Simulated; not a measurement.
# Collinear magnetic orders of LaFe2Ge2

Aim: find out whether LaFe2Ge2 carries moments, and which collinear order costs least.

Program: an electronic-structure code. Level of theory: PBEsol; plane-wave spin-polarised DFT, collinear, PAW, self-consistent single point; PAW set soft_1. Results are calculated unless marked as measured.

## (1) The starting structure

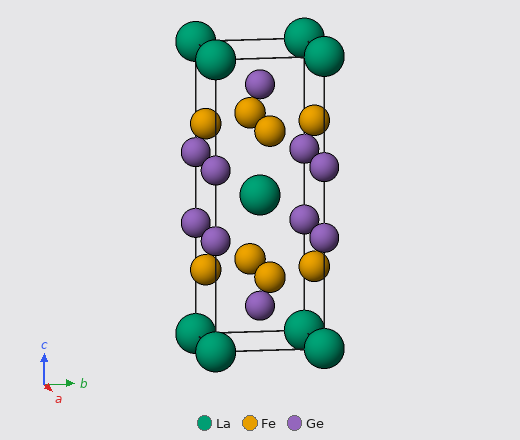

Start, viewed slightly off an axis; lanthanum teal, iron orange, germanium purple. This picture shows the conventional cell, with its axes. Some periodic images of atoms are drawn too.

## (2) Start 1: ferro ++

A self-consistent run from these starting moments shows which magnetic state they lead to.

All moments start parallel, the simplest order.

File input.yaml:

```yaml
crystal:
  lattice:
    - [-2.0405867247, 2.0405867247, 5.4789382642]
    - [2.0405867247, -2.0405867247, 5.4789382642]
    - [2.0405867247, 2.0405867247, -5.4789382642]
  atoms:
    - { symbol: La, position: [0.0, 0.0, 0.0] }
    - { symbol: Fe, position: [0.75, 0.25, 0.5], spin: 2.8 }
    - { symbol: Fe, position: [0.25, 0.75, 0.5], spin: 2.8 }
    - { symbol: Ge, position: [0.62101412, 0.62101412, 0.0] }
    - { symbol: Ge, position: [0.37898588, 0.37898588, 0.0] }
magnetization:
  spin_polarized: true
kpoints:
  mp_grid: { grid: [14, 14, 14] }
hamiltonian:
  xc: pbesol
  pseudopotentials: { kind: paw, paw: { folder: soft_1 }, xc_functional: pbe }
scf:
  occupations: { method: fermi_dirac, width: 0.1 }
  lower_state_search: "off"
checkpoint:
  write: ground.run
  compress: false
  write_wavefunctions: false
  write_every: 100000
output:
  write_density: true
  write_potential: true
  elf: true
  volumetric_format: npy
```

Launch:

```bash
$ dft run input.yaml --threads 4 --pin off --max-ram 8192MiB --backend cpu --events-out ev --progress --plain --runs-dir out
```

Numbers of over 12 decimals in the logs are rounded to 6 here.

Output:

```text
Engine: dft, aarch64-unknown-linux-gnu
Pseudopotentials: kind: paw
Pseudopotential: La, paw, valence charge 11, recommended cutoff 420 eV (normal), soft_1/La.paw
Pseudopotential: Fe, paw, valence charge 16, recommended cutoff 420 eV (normal), soft_1/Fe.paw
Pseudopotential: Ge, paw, valence charge 14, recommended cutoff 420 eV (normal), soft_1/Ge.paw
Functional definition: PBEsol
  exchange = pbesol_x
  correlation = pbesol_c
Crystal: 5 atoms, lattice volume = 91.257 Å³
Basis set: ecut = 420 eV, 1799 PW (Γ)
Bands: 46, of which v1, the nominal top of the filled ones, is band 36 counted from 1 (35 counted from 0)
Symmetry: 16 space group operations
Space group: I4/mmm (ITA 139), of the structure as read, at distance tolerance 4.5e-5 Å
Magnetic group: BNS 139.531 (UNI 1191), of the structure as read, at distance tolerance 4.5e-5 Å
k-points: 244 of 2744
Non-local potential: La, projectors of the file, l = 0: 3, l = 1: 2, l = 2: 2, l = 3: 3
Non-local potential: Fe, projectors of the file, l = 0: 3, l = 1: 2, l = 2: 3, l = 3: 1
Non-local potential: Ge, projectors of the file, l = 0: 2, l = 1: 2, l = 2: 3, l = 3: 1
PAW form: soft (Blöchl's): semilocal exchange-correlation on the pseudo side does not see the compensation charge
PAW frozen core: La, regenerated for the run's functional, and the local potential with it (the file was generated under x = pbe(κ = 0.804, μ = 0.219515), c = pbe(β = 0.066725))
PAW frozen core: Fe, regenerated for the run's functional, and the local potential with it (the file was generated under x = pbe(κ = 0.804, μ = 0.219515), c = pbe(β = 0.066725))
PAW frozen core: Ge, regenerated for the run's functional, and the local potential with it (the file was generated under x = pbe(κ = 0.804, μ = 0.219515), c = pbe(β = 0.066725))
PAW one-centre angular grid: La, 590 points (default); XC on 64 Gauss nodes
PAW one-centre angular grid: Fe, 590 points (default); XC on 64 Gauss nodes
PAW one-centre angular grid: Ge, 590 points (default); XC on 64 Gauss nodes
Initial density: superposition of atomic densities (chi_scale 0.1, normalization cell, long waves kept (reshape's long-wave potential 0.00 eV rms))
Starting moments: Σ|m| = 5.6 μB on 2 of 5 sites
Initial wavefunctions: pseudopotential atomic-orbital guess
Functional: x = pbesol(κ = 0.804, μ = 0.123457), c = pbesol(β = 0.046)
SCF iter   1: F=—  HF=-23569.237811 eV  |F-HF|=—  |Δ(HF+E_count)|=         —  Δρ=5.57e-2 (↑5.57e-2 ↓4.67e-2)  dr2=1.16e1  dr2_m=1.20e-1  M=5.171 μB ∫|m|=5.601 μB  β_m=1.00  ethr=3.10e-3  ⟨swp⟩=5.9  Hψ=73611  notcnv=0
preconditioner: auto → Kerker (q_TF=auto, 2.617 Å⁻¹)  [metal: Δε(μ)=0.004 eV  Ē_g=13.216 eV  σ=0.100 eV  W_gap=0.01  n_scr=32 (ndim 8)  ℏωp=28.3 eV  f_vac=0.000  D(μ)=4.11/eV (n_scr^D=32)]
spin=Collinear: Kerker preconditioning applied to the charge; magnetization (m = ρ↑ − ρ↓) channel mixes plain (no charge-response kernel on spin).
SCF iter   2: F=—  HF=-23568.674193 eV  |F-HF|=—  |Δ(HF+E_count)|=   5.64e-1  Δρ=3.01e-2 (↑1.53e-2 ↓3.01e-2)  dr2=1.62e0  dr2_m=8.52e-2  M=4.607 μB ∫|m|=5.140 μB  β_m=0.30  ethr=3.10e-3  ⟨swp⟩=3.0  Hψ=45801  notcnv=0
SCF iter   3: F=—  HF=-23568.458087 eV  |F-HF|=—  |Δ(HF+E_count)|=   2.16e-1  Δρ=1.21e-2 (↑1.19e-2 ↓1.21e-2)  dr2=6.37e-1  dr2_m=2.69e-3  M=4.864 μB ∫|m|=5.407 μB  β_m=0.30  ethr=2.29e-3  ⟨swp⟩=2.3  Hψ=34691  notcnv=0
SCF iter   4: F=—  HF=-23568.365169 eV  |F-HF|=—  |Δ(HF+E_count)|=   9.29e-2  Δρ=9.23e-3 (↑2.92e-3 ↓9.23e-3)  dr2=9.94e-2  dr2_m=1.79e-2  M=4.717 μB ∫|m|=5.241 μB  β_m=0.30  ethr=8.98e-4  ⟨swp⟩=2.9  Hψ=40791  notcnv=0
SCF iter   5: F=—  HF=-23568.369599 eV  |F-HF|=—  |Δ(HF+E_count)|=   4.43e-3  Δρ=7.20e-3 (↑2.10e-3 ↓7.20e-3)  dr2=6.09e-2  dr2_m=1.24e-2  M=4.696 μB ∫|m|=5.221 μB  β_m=0.30  ethr=1.40e-4  ⟨swp⟩=2.5  Hψ=41125  notcnv=0
SCF iter   6: F=—  HF=-23568.364564 eV  |F-HF|=—  |Δ(HF+E_count)|=   5.04e-3  Δρ=2.98e-3 (↑2.23e-3 ↓2.98e-3)  dr2=3.36e-3  dr2_m=5.18e-3  M=4.709 μB ∫|m|=5.238 μB  β_m=1.00  ethr=8.58e-5  ⟨swp⟩=2.8  Hψ=37678  notcnv=0
SCF iter   7: F=—  HF=-23568.368123 eV  |F-HF|=—  |Δ(HF+E_count)|=   3.56e-3  Δρ=1.64e-3 (↑1.42e-3 ↓1.64e-3)  dr2=9.45e-3  dr2_m=6.78e-5  M=4.711 μB ∫|m|=5.249 μB  β_m=1.00  ethr=4.73e-6  ⟨swp⟩=2.0  Hψ=40623  notcnv=0
SCF iter   8: F=—  HF=-23568.369208 eV  |F-HF|=—  |Δ(HF+E_count)|=   1.08e-3  Δρ=1.67e-3 (↑1.67e-3 ↓1.36e-3)  dr2=9.98e-3  dr2_m=3.34e-5  M=4.706 μB ∫|m|=5.247 μB  β_m=0.30  ethr=4.73e-6  ⟨swp⟩=3.0  Hψ=42751  notcnv=0
SCF iter   9: F=—  HF=-23568.368461 eV  |F-HF|=—  |Δ(HF+E_count)|=   7.47e-4  Δρ=8.77e-4 (↑8.77e-4 ↓7.31e-4)  dr2=5.95e-5  dr2_m=5.30e-4  M=4.682 μB ∫|m|=5.222 μB  β_m=0.30  ethr=4.73e-6  ⟨swp⟩=2.1  Hψ=32377  notcnv=0
SCF iter  10: F=—  HF=-23568.368742 eV  |F-HF|=—  |Δ(HF+E_count)|=   2.81e-4  Δρ=9.35e-4 (↑8.64e-4 ↓9.35e-4)  dr2=4.24e-5  dr2_m=6.68e-4  M=4.672 μB ∫|m|=5.212 μB  β_m=0.30  ethr=8.38e-8  ⟨swp⟩=2.0  Hψ=39255  notcnv=0
[...]
SCF iter  13: F=—  HF=-23568.369234 eV  |F-HF|=—  |Δ(HF+E_count)|=   1.12e-4  Δρ=8.21e-4 (↑7.46e-4 ↓8.21e-4)  dr2=2.35e-5  dr2_m=5.11e-4  M=4.652 μB ∫|m|=5.190 μB  β_m=0.30  ethr=2.83e-8  ⟨swp⟩=2.0  Hψ=34033  notcnv=0
SCF iter  14: F=—  HF=-23568.369321 eV  |F-HF|=—  |Δ(HF+E_count)|=   8.72e-5  Δρ=7.04e-4 (↑7.04e-4 ↓6.90e-4)  dr2=3.32e-6  dr2_m=4.06e-4  M=4.648 μB ∫|m|=5.186 μB  β_m=0.30  ethr=2.83e-8  ⟨swp⟩=2.0  Hψ=28895  notcnv=0
SCF iter  15: F=—  HF=-23568.369388 eV  |F-HF|=—  |Δ(HF+E_count)|=   6.62e-5  Δρ=6.95e-4 (↑6.10e-4 ↓6.95e-4)  dr2=1.88e-5  dr2_m=3.56e-4  M=4.643 μB ∫|m|=5.180 μB  β_m=0.30  ethr=4.67e-9  ⟨swp⟩=2.0  Hψ=39636  notcnv=0
Mixer restart at iter 15: flushing history
spin-set hold released at iteration 15 (site moments' squared step at or under half its running peak, from the soft ceiling on): the magnetisation degrees of freedom join the quasi-Newton model from the next iteration; the mixer history was flushed
SCF iter  16: F=—  HF=-23568.369438 eV  |F-HF|=—  |Δ(HF+E_count)|=   5.05e-5  Δρ=5.92e-4 (↑5.80e-4 ↓5.92e-4)  dr2=8.86e-6  dr2_m=2.86e-4  M=4.639 μB ∫|m|=5.176 μB  β_m=0.35  ethr=4.67e-9  ⟨swp⟩=2.1  Hψ=34875  notcnv=0
SCF iter  17: F=—  HF=-23568.369585 eV  |F-HF|=—  |Δ(HF+E_count)|=   1.47e-4  Δρ=6.97e-4 (↑1.56e-4 ↓6.97e-4)  dr2=3.91e-4  dr2_m=1.47e-4  M=4.623 μB ∫|m|=5.159 μB  β_m=0.44  ethr=4.67e-9  ⟨swp⟩=2.5  Hψ=42376  notcnv=0
SCF iter  18: F=—  HF=-23568.369597 eV  |F-HF|=—  |Δ(HF+E_count)|=   1.18e-5  Δρ=8.61e-5 (↑8.61e-5 ↓8.32e-5)  dr2=1.87e-5  dr2_m=3.78e-6  M=4.609 μB ∫|m|=5.143 μB  β_m=0.71  ethr=4.67e-9  ⟨swp⟩=2.5  Hψ=44569  notcnv=0
SCF iter  19: F=—  HF=-23568.369597 eV  |F-HF|=—  |Δ(HF+E_count)|=   1.80e-7  Δρ=6.17e-5 (↑3.46e-5 ↓6.17e-5)  dr2=1.68e-5  dr2_m=3.09e-7  M=4.609 μB ∫|m|=5.144 μB  β_m=0.80  ethr=4.67e-9  ⟨swp⟩=2.0  Hψ=39893  notcnv=0
SCF iter  20: F=—  HF=-23568.369596 eV  |F-HF|=—  |Δ(HF+E_count)|=   6.93e-7  Δρ=5.27e-6 (↑5.00e-6 ↓5.27e-6)  dr2=2.94e-7  dr2_m=3.46e-9  M=4.611 μB ∫|m|=5.146 μB  β_m=0.87  ethr=4.67e-9  ⟨swp⟩=2.0  Hψ=28421  notcnv=0
SCF iter  21: F=-23568.369596 eV  HF=-23568.369596 eV  |F-HF|=7.88e-8  |Δ(HF+E_count)|=   3.68e-8  Δρ=3.15e-6 (↑3.15e-6 ↓3.15e-6)  dr2=6.32e-8  dr2_m=2.40e-10  M=4.611 μB ∫|m|=5.146 μB  ethr=1.41e-10  ⟨swp⟩=1.6  Hψ=59533  notcnv=0
the search or the solves at the SCF's close seem to have found levels that the self-consistency loop had missed (the run counts 3). By its estimate they hold under 1e-12 electrons; where the run keeps them, the occupations were computed again with them
SCF 1 converged in 21 iterations: F = -23568.369596 eV  dr2 = 6.32e-8
  greatest PAW one-centre occupation: 1.001 electrons in one spin orbital (limit 2), on the Fe atom at site 2 (counted from 0), in its partial waves of l = 1
SCF converged after 21 iterations
Magnetization: 4.6114 μB (37.8057 up, 33.1943 down)
Absolute magnetization: 5.1521 μB (∫|ρ↑−ρ↓|, with the PAW one-centre terms)
Spin contamination: 0.2448 ħ² per cell (⟨S²⟩ above its minimum at these occupations)
Per-site moments (μB) at R_I (Å): [(0.00260169, 1.310064), (2.332641, 1.023941), (2.332641, 1.023941), (-0.046177, 1.023941), (-0.046177, 1.023941)]
Free energy (F): -23568.369596 eV
Harris-Foulkes:  -23568.369596 eV  (|F-HF|=7.88e-8)
Internal energy: -23568.224067 eV  (E = F + TS)
E sigma→0 (E₀):  -23568.296831 eV
Entropy (-TS):   -0.145529 eV (-29.106 meV/atom)
Fermi energy:    13.324781 eV
--- Per-component energies (eV) ---
  E_band       = -758.339710
  E_kinetic    = 1030.733206
  E_local      = -10268.573011  (includes V_loc(G=0)·N_el)
  E_nonlocal   = 1114.292398
  E_hartree    = 4616.546768
  E_xc         = -503.497021
  E_vxc        = -558.076119  (∫ρ·V_xc dr)
  E_paw        = -11977.444439  (= ΣΔE_a)
  E_vpaw       = -1309.784916  (= ΣTr[D̂ρ^β])
  E_aug_tail   = -0.001961  (compensation charges beyond the density's cutoff)
  E_ewald      = -7582.643322
  E_core_change = 2.363316  (= ΣΔE_core)
  E_smearing   = -0.145529  (= −TS)
  E_closure    = 0.000000  (closes the sum)
  Σ components = -23568.369596   (vs F -23568.369596, Δ=0.00e0)
--- Band table (eV; the first three rows and the last of 488) ---
  k-point 0 ↑: bands = [... 32 lower, 11.4739, 11.6373, 12.3167, 12.3167, 12.4190, 12.7956, 14.5871, 14.5871, ... 6 higher]
  k-point 1 ↑: bands = [... 32 lower, 11.4718, 11.6017, 11.9635, 12.3720, 12.6763, 12.7821, 14.1357, 14.7207, ... 6 higher]
  k-point 2 ↑: bands = [... 32 lower, 11.4362, 11.5057, 11.6548, 12.4962, 12.7638, 12.8237, 13.4268, 15.0382, ... 6 higher]
  k-point 243 ↓: bands = [... 32 lower, 12.8790, 14.1325, 14.1325, 14.3045, 14.6148, 14.8344, 15.1849, 15.4232, ... 6 higher]
```

Run time: 60 s. Hardware: 4 threads of Arm Neoverse V2, shared host; peak memory 1.4 GiB.

In the SCF lines HF is the Harris–Foulkes energy and dr2 the Hartree energy of the density residual, in eV; the loop may stop once dr2 is under the threshold and the program's other checks hold. Hψ counts applications of the Hamiltonian.

Site moment by atom:

```csv
atom,site moment (μB)
La1,0.00
Fe2,2.33
Fe3,2.33
Ge4,-0.05
Ge5,-0.05
```

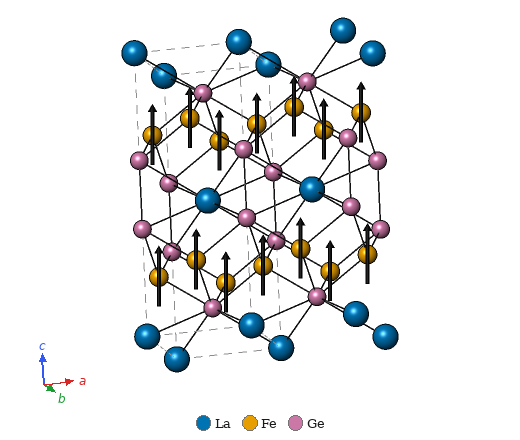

Site moment as arrows, the longest 2.33 μB. Up and down stand for the sign. Arrows give size and sign along the axis of quantisation, drawn up and down the page. 2×1×1 conventional cells are drawn. Some periodic images of atoms are drawn too.

The run ends ferromagnetic, with moments up to 2.33 μB.

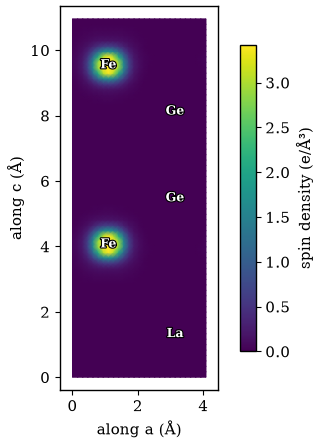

Spin density in the ac plane of the conventional cell at fractional y = 0.000, with atoms of La and Fe and Ge within 0.2 Å of it. The map starts off the cell's origin, so that atoms lie inside it.

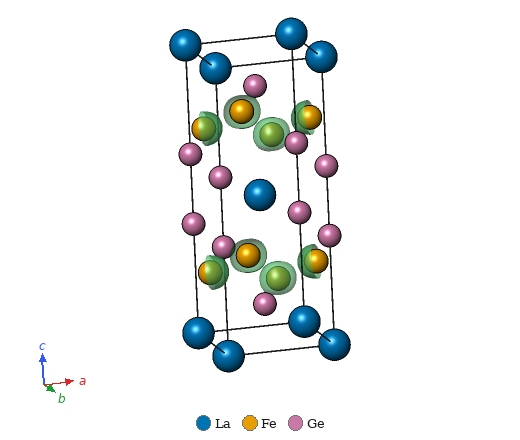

Surface of spin density = 0.43 e/Å³, which holds about 70 % of the integral of its size.

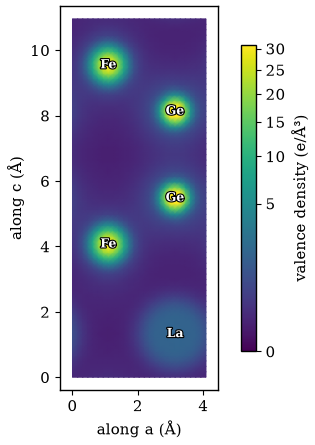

Valence density in the ac plane of the conventional cell at fractional y = 0.000, with atoms of La and Fe and Ge within 0.2 Å of it. It is the smooth field of the valence electrons, not physical close to the nuclei. The map starts off the cell's origin, so that atoms lie inside it. The colour scale is stretched toward low values.

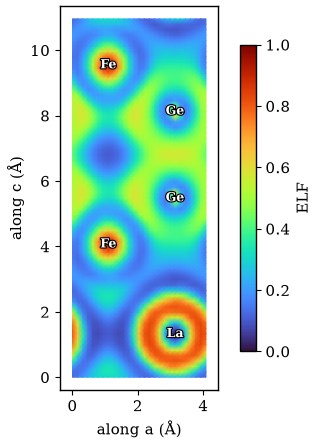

ELF in the ac plane of the conventional cell at fractional y = 0.000, with atoms of La and Fe and Ge within 0.2 Å of it. It is the smooth field of the valence electrons, not physical close to the nuclei. The map starts off the cell's origin, so that atoms lie inside it.

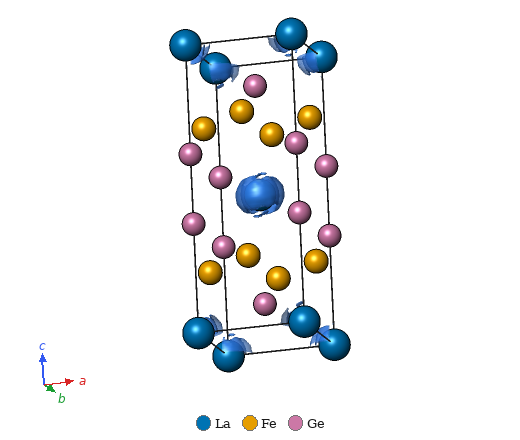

Surface of ELF = 0.81.

## (3) Order 2, typed as antiferro +−

Opposed moments come next; the k mesh has the same density, so that energies compare.

input.yaml: that of step 2 with these lines changed.

```diff
@@ -8,3 +8,3 @@
     - { symbol: Fe, position: [0.75, 0.25, 0.5], spin: 2.8 }
-    - { symbol: Fe, position: [0.25, 0.75, 0.5], spin: 2.8 }
+    - { symbol: Fe, position: [0.25, 0.75, 0.5], spin: -2.8 }
     - { symbol: Ge, position: [0.62101412, 0.62101412, 0.0] }
@@ -26,6 +26 @@
   write_every: 100000
-output:
-  write_density: true
-  write_potential: true
-  elf: true
-  volumetric_format: npy
```

Output:

```text
basis.fft_grid_basis auto: the FFT boxes are laid along the combinations [[1, 0, 1], [0, 1, 1], [0, 0, 1]] of the cell's own vectors, 4.081, 4.081 and 6.192 Å long. The dense box has 30×30×45 points. Along the cell's own vectors, as sized, it would have 45×45×45, 2.25 times as many. Of the 8 symmetry operations that the crystal satisfies within crystal.symmetry.tolerance (time reversal apart; of a slab, those that ke [...]
[...]
Crystal: 5 atoms, lattice volume = 91.257 Å³
Basis set: ecut = 420 eV, 1799 PW (Γ), FFT grids on a1+a3, a2+a3, a3
Bands: 46, of which v1, the nominal top of the filled ones, is band 36 counted from 1 (35 counted from 0)
Symmetry: 8 space group operations
[...]
k-points: 244 of 2744 (time reversal used)
[...]
Starting moments: Σ|m| = 5.6 μB on 2 of 5 sites
Starting magnetic order: antiferromagnet; an inversion exchanges its spin sublattices: spin-degenerate at every k-point
[...]
SCF iter   1: F=—  HF=-23569.113493 eV  |F-HF|=—  |Δ(HF+E_count)|=         —  Δρ=5.41e-2 (↑5.41e-2 ↓5.41e-2)  dr2=1.26e1  dr2_m=1.70e-1  M=-0.000 μB ∫|m|=5.529 μB  β_m=1.00  ethr=3.10e-3  ⟨swp⟩=6.0  Hψ=74799  notcnv=0
[...]
SCF iter   9: F=—  HF=-23568.241456 eV  |F-HF|=—  |Δ(HF+E_count)|=   2.63e-3  Δρ=3.67e-3 (↑3.67e-3 ↓3.56e-3)  dr2=5.05e-3  dr2_m=9.92e-3  M=0.007 μB ∫|m|=4.771 μB  β_m=0.30  ethr=2.57e-6  ⟨swp⟩=2.0  Hψ=28942  notcnv=0
[...]
spin-set hold released at iteration 9 (site moments contracting): the magnetisation degrees of freedom join the quasi-Newton model from the next iteration; the mixer history was flushed
SCF iter  10: F=—  HF=-23568.242338 eV  |F-HF|=—  |Δ(HF+E_count)|=   8.82e-4  Δρ=3.72e-3 (↑3.40e-3 ↓3.72e-3)  dr2=4.97e-4  dr2_m=1.06e-2  M=0.002 μB ∫|m|=4.730 μB  β_m=0.65  ethr=2.57e-6  ⟨swp⟩=2.0  Hψ=27153  notcnv=0
[...]
SCF iter  20: F=-23568.246946 eV  HF=-23568.246946 eV  |F-HF|=2.09e-8  |Δ(HF+E_count)|=   1.45e-8  Δρ=5.72e-6 (↑5.72e-6 ↓2.38e-6)  dr2=2.44e-8  dr2_m=1.15e-8  M=0.000 μB ∫|m|=4.520 μB  ethr=1.41e-10  ⟨swp⟩=2.0  Hψ=54606  notcnv=0
SCF 1 converged in 20 iterations: F = -23568.246946 eV  dr2 = 2.44e-8
[...]
SCF converged after 20 iterations
Magnetization: 0.0003 μB (35.5001 up, 35.4999 down)
Absolute magnetization: 4.5260 μB (∫|ρ↑−ρ↓|, with the PAW one-centre terms)
[...]
Per-site moments (μB) at R_I (Å): [(6.54052778366455e-6, 1.310064), (2.009732, 1.023941), (-2.009492, 1.023941), (-6.216577170586663e-7, 1.023941), (-6.216577175797738e-7, 1.023941)]
Free energy (F): -23568.246946 eV
[...]
Internal energy: -23568.026188 eV  (E = F + TS)
E sigma→0 (E₀):  -23568.136567 eV
Entropy (-TS):   -0.220758 eV (-44.152 meV/atom)
Fermi energy:    13.378267 eV
[...]
```

It took 88 s on 4 threads; peak memory 1.5 GiB.

Site moment by atom:

```csv
atom,site moment (μB)
La1,0.00
Fe2,2.01
Fe3,-2.01
Ge4,0.00
Ge5,0.00
```

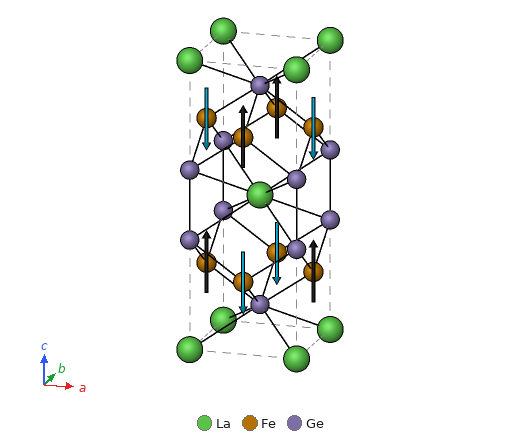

Site moment as arrows, the longest 2.01 μB. Up and down stand for the sign. Arrows give size and sign along the axis of quantisation, drawn up and down the page. The two directions have two colours. Some periodic images of atoms are drawn too.

The run ends antiferromagnetic, with moments up to 2.01 μB, 24.5 meV an atom above the first run in free energy.

(Part 1 of 2 ends here.)

[Logs and program files are shortened in this print: banners, set-up blocks, solver, clock and traceback lines can be left out without a mark of their own.]

[Logs are printed without paths, hosts, clocks, repeated set-up lines and the standing remarks that a program may print on its own settings, such as how far it seeks lower states.]

[Hosts, paths, dates, database ids (printed as entryN), source tags and the programs' standing remarks are cut or masked in the printed files.]

[Where a cell is said to come from a database of computed structures, the database is the Materials Project.]
